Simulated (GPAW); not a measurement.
AlP (F-43m): refractive index against wavelength

The refractive index of AlP (F-43m) below the direct gap (3.34 eV on the mesh) is read from one computed spectrum, n = √(Re ε).

Symmetry: F-43m, No. 216, cubic system. The conventional cell has a = 5.451 Å, b = 5.451 Å, c = 5.451 Å, α = 90.00°, β = 90.00°, γ = 90.00°. P on site c has 4 Al at 2.36 Å as nearest neighbours. Al on site a has 4 P at 2.36 Å as nearest neighbours.

Method: GPAW 26.7.0, PBE, RPA, k-mesh 11×11×11, local fields up to 50 eV, Lorentzian half width 0.12 eV.

Launch of the response step: `OMP_NUM_THREADS=1 python df.py`. The run took 49 s, its band step included, on 1 thread of Arm Neoverse V1, on a shared host.

| wavelength (nm) | photon energy E (eV) | n |
| --- | --- | --- |
| 1550 | 0.800 | 2.7938 |
| 1310 | 0.946 | 2.8071 |
| 1064 | 1.165 | 2.8318 |
| 850 | 1.459 | 2.8751 |
| 700 | 1.771 | 2.9368 |
| 633 | 1.959 | ? |
| 532 | 2.331 | 3.1029 |

In the single-oscillator model n² − 1 = E₀E_d/(E₀² − E²), so 1/(n² − 1) = E₀/E_d − E²/(E₀E_d) is linear in E².

Working, on the rows shown:

| x = E² (eV²) | y = 1/(n² − 1) |
| --- | --- |
| 0.639837 | 0.146944 |
| 0.895757 | 0.145353 |
| 1.35784 | 0.142469 |
| 2.12762 | 0.137624 |
| 3.13716 | 0.131151 |
| 5.43137 | 0.115902 |

Means: x̄ = 2.2649, ȳ = 0.13657. Σ(x − x̄)(y − ȳ) = -0.1045, Σ(x − x̄)² = 16.14. Slope = -0.1045 / 16.14 = -0.006476; intercept = ȳ − slope · x̄ = 0.15124. Turned back into n, the line misses the rows shown by at most 0.0022.

Q: Predict the last column of the withheld row from the fit.

A: At x = 3.8364 the line gives y = 0.1264, that is 2.9852. The run gave 2.9832, so the interpolation is off by 0.002, 0.7 % of the range in the table.

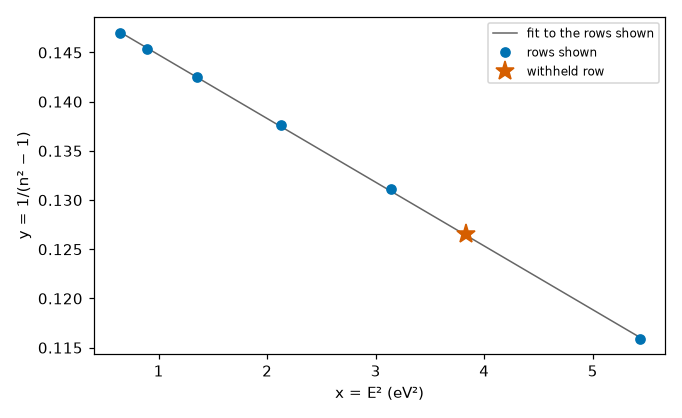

Refitted with all rows, the slope is -0.006462 and the intercept 0.15123. These give E₀ = √(intercept/−slope) = 4.84 eV and E_d = E₀/intercept = 32.0 eV; E₀ is 1.4 times the direct gap. The electronic limit at long wavelengths, without lattice vibrations, is n = √(1 + 1/intercept) = 2.759. The cell comes from an older database entry, whose edges can be off by a per cent or so. Excitons are left out; PBE gaps are as a rule too small. The values come from a sum over the points of one k-mesh and carry its error, which grows as the direct gap shrinks.
